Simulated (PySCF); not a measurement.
# C3F8: a look at the electrons, part 3 of 3

Aim: take C3F8 and analyse its density (charges, bond critical points, surface potential), see where an electron leaves and enters and measure its response to a uniform field.

PySCF 2.14.0; Gaussian basis, gas phase.

### 6 Response to an electric field (PBE0/def2-tzvp)

Input file input.py:

```python
import numpy as np
from pyscf import gto, scf, dft
from pyscf.scf import atom_ks, atom_hf
from scipy.linalg import block_diag

def solve(mol, dm0=None, hcore=None):
    mf = (dft.UKS if mol.spin else dft.RKS)(mol, xc='pbe0')
    mf.grids.level = 3
    mf = mf.density_fit(auxbasis='def2-universal-jkfit')
    mf.conv_tol, mf.max_cycle = 1e-8, 80
    if hcore is not None:
        mf.get_hcore = lambda *args: hcore
    mf.kernel(dm0)
    if not mf.converged:
        mf = mf.newton().run(mf.mo_coeff, mf.mo_occ, max_cycle=30)
    assert mf.converged, 'SCF not converged'
    return mf

mol = gto.M(atom='''
F     -2.37003     0.54929    -0.00020
C     -1.30091    -0.23337     0.00199
F     -1.35444    -1.01016     1.07578
F     -1.35425    -1.01022    -1.07597
C      0.00002     0.62514    -0.00004
F      0.00106     1.41830     1.08436
F     -0.00106     1.41826    -1.08441
C      1.30090    -0.23338    -0.00198
F      1.35426    -1.01015     1.07601
F      1.35442    -1.01020    -1.07575
F      2.37003     0.54928     0.00019
''', basis='def2-tzvp', charge=0, spin=0, verbose=4)
field = np.array([0.004, 0.0, 0.0])  # atomic units
mol.set_common_orig(mol.atom_charges() @ mol.atom_coords() / mol.atom_charges().sum())
mf = solve(mol)
out = dict(dm0=mf.make_rdm1(), d0=mf.dip_moment(unit='AU'), e0=mf.e_tot)
for name, sign in (('p', 1), ('m', -1)):
    h = mf.get_hcore() + sign * np.einsum('x,xij->ij', field, mol.intor('int1e_r'))
    mi = solve(mol, mf.make_rdm1(), h)
    out.update({'dm' + name: mi.make_rdm1(), 'd' + name: mi.dip_moment(unit='AU'), 'e' + name: mi.e_tot})
# spherically averaged free atoms, for the promolecule
atm = atom_ks.get_atm_nrks(mol, xc='pbe0')
pro = block_diag(*[(atm[a[0]][2] * atm[a[0]][3]) @ atm[a[0]][2].T for a in mol._atom])
np.savez('result.npz', pro=pro, **out)
```

Run with:

```
OMP_NUM_THREADS=1 python input.py
```

Output:

```text
[ENV] PYSCF_TMPDIR <dir>
[ENV] PYSCF_MAX_MEMORY 2200
[INPUT] verbose = 4
[INPUT] num. atoms = 11
[INPUT] num. electrons = 90
[INPUT] charge = 0
[INPUT] spin (= nelec alpha-beta = 2S) = 0
[INPUT] symmetry False subgroup None
[INPUT] Mole.unit = angstrom
[INPUT] Symbol           X                Y                Z      unit          X                Y                Z       unit  Magmom
[INPUT]  1 F     -2.370030000000   0.549290000000  -0.000200000000 AA   -4.478707607003   1.038007662962  -0.000377945225 Bohr   0.0
[INPUT]  2 C     -1.300910000000  -0.233370000000   0.001990000000 AA   -2.458363612708  -0.441005385690   0.003760554988 Bohr   0.0
[INPUT]  3 F     -1.354440000000  -1.010160000000   1.075780000000 AA   -2.559520652156  -1.908925741991   2.032929570285 Bohr   0.0
[INPUT]  4 F     -1.354250000000  -1.010220000000  -1.075970000000 AA   -2.559161604192  -1.909039125558  -2.033288618248 Bohr   0.0
[INPUT]  5 C      0.000020000000   0.625140000000  -0.000040000000 AA    0.000037794522   1.181343389511  -0.000075589045 Bohr   0.0
[INPUT]  6 F      0.001060000000   1.418300000000   1.084360000000 AA    0.002003109692   2.680198562471   2.049143420433 Bohr   0.0
[INPUT]  7 F     -0.001060000000   1.418260000000  -1.084410000000 AA   -0.002003109692   2.680122973426  -2.049237906740 Bohr   0.0
[INPUT]  8 C      1.300900000000  -0.233380000000  -0.001980000000 AA    2.458344715447  -0.441024282951  -0.003741657727 Bohr   0.0
[INPUT]  9 F      1.354260000000  -1.010150000000   1.076010000000 AA    2.559180501453  -1.908906844729   2.033364207293 Bohr   0.0
[INPUT] 10 F      1.354420000000  -1.010200000000  -1.075750000000 AA    2.559482857633  -1.909001331036  -2.032872878501 Bohr   0.0
[INPUT] 11 F      2.370030000000   0.549280000000   0.000190000000 AA    4.478707607003   1.037988765701   0.000359047964 Bohr   0.0

nuclear repulsion = 796.303219768926
number of shells = 121
number of NR pGTOs = 506
number of NR cGTOs = 341
basis = def2-tzvp
ecp = {}

******** <class 'pyscf.df.df_jk.DFRKS'> ********
method = DFRKS
initial guess = minao
damping factor = 0
level_shift factor = 0
DIIS = <class 'pyscf.scf.diis.CDIIS'>
diis_start_cycle = 1
diis_space = 8
diis_damp = 0
SCF conv_tol = 1e-08
SCF conv_tol_grad = None
SCF max_cycles = 80
direct_scf = False
XC library pyscf.dft.libxc version 7.0.0
    S. Lehtola, C. Steigemann, M. J.T. Oliveira, and M. A.L. Marques.,  SoftwareX 7, 1–5 (2018)
XC functionals = pbe0
    C. Adamo and V. Barone.,  J. Chem. Phys. 110, 6158 (1999)
    M. Ernzerhof and G. E. Scuseria.,  J. Chem. Phys. 110, 5029 (1999)
radial grids:
    Treutler-Ahlrichs [JCP 102, 346 (1995); DOI:10.1063/1.469408] (M4) radial grids

becke partition: Becke, JCP 88, 2547 (1988); DOI:10.1063/1.454033
pruning grids: <function nwchem_prune at 0x7c76da58f600>
grids dens level: 3
symmetrized grids: False
atomic radii adjust function: <function treutler_atomic_radii_adjust at 0x7c76da58fba0>
small_rho_cutoff = 0
Set gradient conv threshold to 0.0001
Initial guess from minao.
tot grids = 156456
******** <class 'pyscf.df.df.DF'> ********
auxbasis = def2-universal-jkfit
init E= -914.436462741608
  HOMO = -0.331287585178899  LUMO = 0.0448881352919367  gap/eV = 10.23626
cycle= 1 E= -912.25528872489  delta_E= 2.18  |g|= 1.46  |ddm|= 3.03
  HOMO = -0.422262380202654  LUMO = -0.0739248318181192  gap/eV = 9.47875
cycle= 2 E= -911.687112137364  delta_E= 0.568  |g|= 2.48  |ddm|=  1.8
  HOMO = -0.400236930709646  LUMO = 0.0319402824832136  gap/eV = 11.76014
cycle= 3 E= -912.59109694236  delta_E= -0.904  |g|= 0.0829  |ddm|= 1.13
  HOMO = -0.398585246708809  LUMO = 0.033054653822049  gap/eV = 11.74552
cycle= 4 E= -912.591458143119  delta_E= -0.000361  |g|= 0.0716  |ddm|= 0.0889
  HOMO = -0.399665286215082  LUMO = 0.033645914989543  gap/eV = 11.79100
cycle= 5 E= -912.592200999724  delta_E= -0.000743  |g|= 0.0124  |ddm|= 0.0357
  HOMO = -0.399679688106527  LUMO = 0.0338031064218927  gap/eV = 11.79567
cycle= 6 E= -912.592220815168  delta_E= -1.98e-05  |g|= 0.00261  |ddm|= 0.00804
  HOMO = -0.399615045550828  LUMO = 0.0338591936010756  gap/eV = 11.79543
cycle= 7 E= -912.592221865403  delta_E= -1.05e-06  |g|= 0.000862  |ddm|= 0.00192
  HOMO = -0.399594046038114  LUMO = 0.0338740555740562  gap/eV = 11.79527
cycle= 8 E= -912.592221968502  delta_E= -1.03e-07  |g|= 0.000307  |ddm|= 0.000589
  HOMO = -0.399604543540214  LUMO = 0.033866225470626  gap/eV = 11.79534
cycle= 9 E= -912.592221982031  delta_E= -1.35e-08  |g|= 6.72e-05  |ddm|= 0.000193
  HOMO = -0.399612067860044  LUMO = 0.0338580684853122  gap/eV = 11.79532
cycle= 10 E= -912.592221982785  delta_E= -7.54e-10  |g|= 1.05e-05  |ddm|= 5.51e-05
  HOMO = -0.399608795747483  LUMO = 0.0338616764530466  gap/eV = 11.79533
Extra cycle  E= -912.592221982792  delta_E= -6.37e-12  |g|= 9.01e-06  |ddm|= 1.85e-05
converged SCF energy = -912.592221982792
Dipole moment(X, Y, Z, A.U.):  0.00000, -0.00866, -0.00005

******** <class 'pyscf.df.df_jk.DFRKS'> ********
method = DFRKS
initial guess = minao
damping factor = 0
level_shift factor = 0
DIIS = <class 'pyscf.scf.diis.CDIIS'>
diis_start_cycle = 1
diis_space = 8
diis_damp = 0
SCF conv_tol = 1e-08
SCF conv_tol_grad = None
SCF max_cycles = 80
direct_scf = False
XC library pyscf.dft.libxc version 7.0.0
    S. Lehtola, C. Steigemann, M. J.T. Oliveira, and M. A.L. Marques.,  SoftwareX 7, 1–5 (2018)
XC functionals = pbe0
    C. Adamo and V. Barone.,  J. Chem. Phys. 110, 6158 (1999)
    M. Ernzerhof and G. E. Scuseria.,  J. Chem. Phys. 110, 5029 (1999)
radial grids:
    Treutler-Ahlrichs [JCP 102, 346 (1995); DOI:10.1063/1.469408] (M4) radial grids

becke partition: Becke, JCP 88, 2547 (1988); DOI:10.1063/1.454033
pruning grids: <function nwchem_prune at 0x7c76da58f600>
grids dens level: 3
symmetrized grids: False
atomic radii adjust function: <function treutler_atomic_radii_adjust at 0x7c76da58fba0>
small_rho_cutoff = 0
Overwritten attributes  get_hcore  of <class 'pyscf.df.df_jk.DFRKS'>
Set gradient conv threshold to 0.0001
tot grids = 156456
******** <class 'pyscf.df.df.DF'> ********
auxbasis = def2-universal-jkfit
init E= -912.592221997805
  HOMO = -0.398871098000324  LUMO = 0.0334440201653491  gap/eV = 11.76389
cycle= 1 E= -912.592515147884  delta_E= -0.000293  |g|= 0.0165  |ddm|= 0.146
  HOMO = -0.39932537007472  LUMO = 0.0336916287423457  gap/eV = 11.78299
cycle= 2 E= -912.592497334207  delta_E= 1.78e-05  |g|= 0.0215  |ddm|= 0.0315
  HOMO = -0.399237850290412  LUMO = 0.0336244743739483  gap/eV = 11.77878
cycle= 3 E= -912.592562807558  delta_E= -6.55e-05  |g|= 0.00256  |ddm|= 0.0122
  HOMO = -0.399205896460572  LUMO = 0.033613510290481  gap/eV = 11.77762
cycle= 4 E= -912.592563652002  delta_E= -8.44e-07  |g|= 0.000679  |ddm|= 0.00219
  HOMO = -0.399211354322926  LUMO = 0.0336146891544805  gap/eV = 11.77780
cycle= 5 E= -912.592563715379  delta_E= -6.34e-08  |g|= 0.000148  |ddm|= 0.000412
  HOMO = -0.399210459722696  LUMO = 0.0336150971410241  gap/eV = 11.77778
cycle= 6 E= -912.592563717605  delta_E= -2.23e-09  |g|= 6.9e-05  |ddm|= 9.23e-05
  HOMO = -0.399210335987057  LUMO = 0.0336139540050742  gap/eV = 11.77775
Extra cycle  E= -912.592563716962  delta_E= 6.43e-10  |g|= 9.61e-05  |ddm|= 7.74e-05
converged SCF energy = -912.592563716962
Dipole moment(X, Y, Z, A.U.):  0.17088, -0.00861, -0.00002

******** <class 'pyscf.df.df_jk.DFRKS'> ********
method = DFRKS
initial guess = minao
damping factor = 0
level_shift factor = 0
DIIS = <class 'pyscf.scf.diis.CDIIS'>
diis_start_cycle = 1
diis_space = 8
diis_damp = 0
SCF conv_tol = 1e-08
SCF conv_tol_grad = None
SCF max_cycles = 80
direct_scf = False
XC library pyscf.dft.libxc version 7.0.0
    S. Lehtola, C. Steigemann, M. J.T. Oliveira, and M. A.L. Marques.,  SoftwareX 7, 1–5 (2018)
XC functionals = pbe0
    C. Adamo and V. Barone.,  J. Chem. Phys. 110, 6158 (1999)
    M. Ernzerhof and G. E. Scuseria.,  J. Chem. Phys. 110, 5029 (1999)
radial grids:
    Treutler-Ahlrichs [JCP 102, 346 (1995); DOI:10.1063/1.469408] (M4) radial grids

becke partition: Becke, JCP 88, 2547 (1988); DOI:10.1063/1.454033
pruning grids: <function nwchem_prune at 0x7c76da58f600>
grids dens level: 3
symmetrized grids: False
atomic radii adjust function: <function treutler_atomic_radii_adjust at 0x7c76da58fba0>
small_rho_cutoff = 0
Set gradient conv threshold to 0.0001
tot grids = 156456
******** <class 'pyscf.df.df.DF'> ********
auxbasis = def2-universal-jkfit
init E= -912.592221967778
  HOMO = -0.398869799593381  LUMO = 0.0334440293002405  gap/eV = 11.76386
cycle= 1 E= -912.592515117843  delta_E= -0.000293  |g|= 0.0165  |ddm|= 0.146
  HOMO = -0.399324389511484  LUMO = 0.0336917862191757  gap/eV = 11.78297
cycle= 2 E= -912.592497304112  delta_E= 1.78e-05  |g|= 0.0215  |ddm|= 0.0315
  HOMO = -0.399236842535586  LUMO = 0.033624546892593  gap/eV = 11.77876
cycle= 3 E= -912.592562777571  delta_E= -6.55e-05  |g|= 0.00256  |ddm|= 0.0122
  HOMO = -0.399204847801425  LUMO = 0.033613577493156  gap/eV = 11.77759
cycle= 4 E= -912.592563622017  delta_E= -8.44e-07  |g|= 0.000679  |ddm|= 0.00219
  HOMO = -0.399210310328073  LUMO = 0.0336147619827497  gap/eV = 11.77777
cycle= 5 E= -912.592563685393  delta_E= -6.34e-08  |g|= 0.000148  |ddm|= 0.000412
  HOMO = -0.399209416266924  LUMO = 0.0336151680334584  gap/eV = 11.77776
cycle= 6 E= -912.592563687619  delta_E= -2.23e-09  |g|= 6.9e-05  |ddm|= 9.23e-05
  HOMO = -0.399209291476506  LUMO = 0.0336140253324813  gap/eV = 11.77772
Extra cycle  E= -912.592563686978  delta_E= 6.41e-10  |g|= 9.61e-05  |ddm|= 7.74e-05
converged SCF energy = -912.592563686978
Dipole moment(X, Y, Z, A.U.): -0.17087, -0.00861, -0.00007
Spherically averaged atomic KS for {'C', 'F'}

******** <class 'pyscf.scf.atom_ks.AtomSphAverageRKS'> ********
method = AtomSphAverageRKS
initial guess = vsap
damping factor = 0
level_shift factor = 0
diis_start_cycle = 1
diis_space = 12
SCF conv_tol = 1e-09
SCF conv_tol_grad = None
SCF max_cycles = 50
direct_scf = True
direct_scf_tol = 1e-13
XC library pyscf.dft.libxc version 7.0.0
    S. Lehtola, C. Steigemann, M. J.T. Oliveira, and M. A.L. Marques.,  SoftwareX 7, 1–5 (2018)
XC functionals = pbe0
    C. Adamo and V. Barone.,  J. Chem. Phys. 110, 6158 (1999)
    M. Ernzerhof and G. E. Scuseria.,  J. Chem. Phys. 110, 5029 (1999)
radial grids:
    Treutler-Ahlrichs [JCP 102, 346 (1995); DOI:10.1063/1.469408] (M4) radial grids

becke partition: Becke, JCP 88, 2547 (1988); DOI:10.1063/1.454033
pruning grids: <function nwchem_prune at 0x7c76da58f600>
grids dens level: 3
symmetrized grids: False
atomic radii adjust function: <function treutler_atomic_radii_adjust at 0x7c76da58fba0>
User specified grid scheme (100, 434)
small_rho_cutoff = 0
Set gradient conv threshold to 3.16228e-05
tot grids = 25232
init E= 696.736812452649
cycle= 1 E= 696.732691572274  delta_E= -0.00412  |g|=    0  |ddm|= 0.133
cycle= 2 E= 696.73268930687  delta_E= -2.27e-06  |g|=    0  |ddm|= 0.0638
cycle= 3 E= 696.731716095968  delta_E= -0.000973  |g|=    0  |ddm|= 0.0323
cycle= 4 E= 696.731716092168  delta_E= -3.8e-09  |g|=    0  |ddm|= 0.000212
cycle= 5 E= 696.731716084679  delta_E= -7.49e-09  |g|=    0  |ddm|= 8.97e-05
cycle= 6 E= 696.731716084818  delta_E= 1.39e-10  |g|=    0  |ddm|= 1.41e-05
Extra cycle  E= 696.731716084816  delta_E= -1.71e-12  |g|=    0  |ddm|= 2.46e-05
Atomic HF for atom  F  converged. SCF energy = 696.731716084816

******** <class 'pyscf.scf.atom_ks.AtomSphAverageRKS'> ********
method = AtomSphAverageRKS
initial guess = vsap
damping factor = 0
level_shift factor = 0
diis_start_cycle = 1
diis_space = 12
SCF conv_tol = 1e-09
SCF conv_tol_grad = None
SCF max_cycles = 50
direct_scf = True
direct_scf_tol = 1e-13
XC library pyscf.dft.libxc version 7.0.0
    S. Lehtola, C. Steigemann, M. J.T. Oliveira, and M. A.L. Marques.,  SoftwareX 7, 1–5 (2018)
XC functionals = pbe0
    C. Adamo and V. Barone.,  J. Chem. Phys. 110, 6158 (1999)
    M. Ernzerhof and G. E. Scuseria.,  J. Chem. Phys. 110, 5029 (1999)
radial grids:
    Treutler-Ahlrichs [JCP 102, 346 (1995); DOI:10.1063/1.469408] (M4) radial grids

becke partition: Becke, JCP 88, 2547 (1988); DOI:10.1063/1.454033
pruning grids: <function nwchem_prune at 0x7c76da58f600>
grids dens level: 3
symmetrized grids: False
atomic radii adjust function: <function treutler_atomic_radii_adjust at 0x7c76da58fba0>
User specified grid scheme (100, 434)
small_rho_cutoff = 0
Set gradient conv threshold to 3.16228e-05
tot grids = 24752
init E= 758.668934243631
cycle= 1 E= 758.638791242669  delta_E= -0.0301  |g|=    0  |ddm|= 0.594
cycle= 2 E= 758.630587314495  delta_E= -0.0082  |g|=    0  |ddm|= 0.287
cycle= 3 E= 758.624444680638  delta_E= -0.00614  |g|=    0  |ddm|= 0.145
cycle= 4 E= 758.624193403589  delta_E= -0.000251  |g|=    0  |ddm|= 0.0495
cycle= 5 E= 758.624017167897  delta_E= -0.000176  |g|=    0  |ddm|= 0.0248
cycle= 6 E= 758.624009592828  delta_E= -7.58e-06  |g|=    0  |ddm|= 0.00856
cycle= 7 E= 758.624004344995  delta_E= -5.25e-06  |g|=    0  |ddm|= 0.00428
cycle= 8 E= 758.624004116936  delta_E= -2.28e-07  |g|=    0  |ddm|= 0.00148
cycle= 9 E= 758.624003959283  delta_E= -1.58e-07  |g|=    0  |ddm|= 0.000742
cycle= 10 E= 758.624003952418  delta_E= -6.86e-09  |g|=    0  |ddm|= 0.000257
cycle= 11 E= 758.624003947674  delta_E= -4.74e-09  |g|=    0  |ddm|= 0.000129
cycle= 12 E= 758.624003947378  delta_E= -2.96e-10  |g|=    0  |ddm|= 1.56e-05
Extra cycle  E= 758.624003947342  delta_E= -3.69e-11  |g|=    0  |ddm|= 1.89e-05
Atomic HF for atom  C  converged. SCF energy = 758.624003947342
```

It took 2.1 min on 1 thread of AMD EPYC 7R43 (Zen 3), shared host; peak memory 2.1 GiB.

### 7 Analysis of result.npz

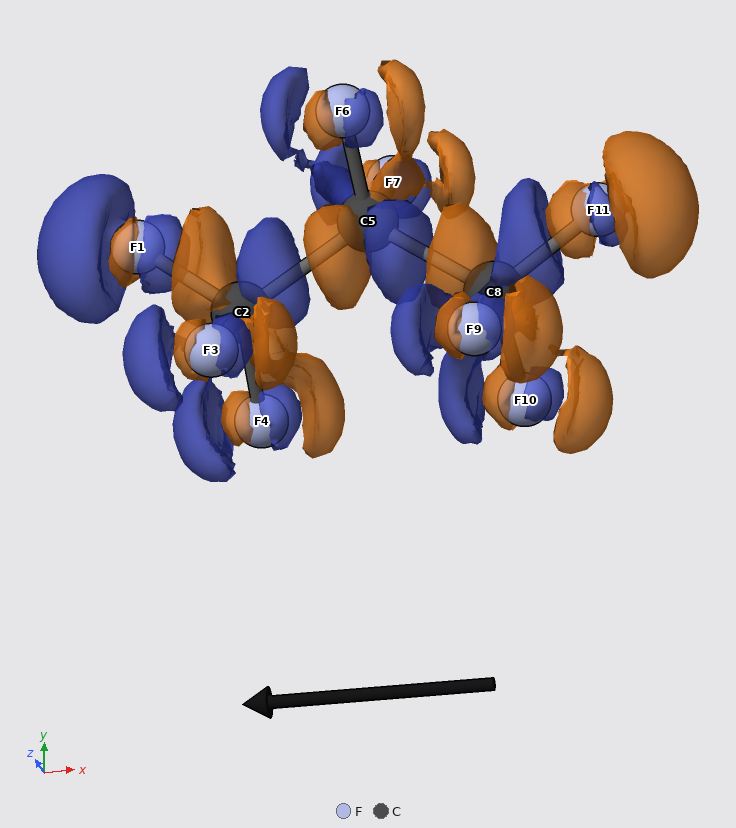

Change of the electron density in a uniform field of 0.21 V/Å along −x (arrow), surfaces at ±0.002 e/Å³ (orange: gain, blue: loss).

What dipole is induced, and what polarisability does it imply?

The induced dipole is 0.43 D (along the field); α along this axis, from the fields in both directions, is 43 bohr³ (6.3 Å³).

### 8 Summary of results

This closing draws on all 3 parts.

| quantity | value |
| --- | --- |
| dipole moment (PBE0/def2-tzvp) | 0.02 D |
| HOMO, LUMO (PBE0/def2-tzvp) | -10.87, 0.92 eV |
| vertical ionisation energy (PBE0/def2-tzvp) | 13.11 eV |
| polarisability along the field (PBE0/def2-tzvp) | 42.7 bohr³ |

In words: At PBE0/def2-tzvp: The highest Hirshfeld charge is on C2 and C8 (+0.23 e), the lowest on F3, F4, F9 and F10 (−0.08 e). The ionisation energy from two SCF runs, 13.11 eV, lies 2.2 eV above −ε(HOMO) = 10.87 eV of the same level, PBE0/def2-tzvp, since self-interaction lifts this functional's HOMO. All values hold at the given geometry, in the gas phase.
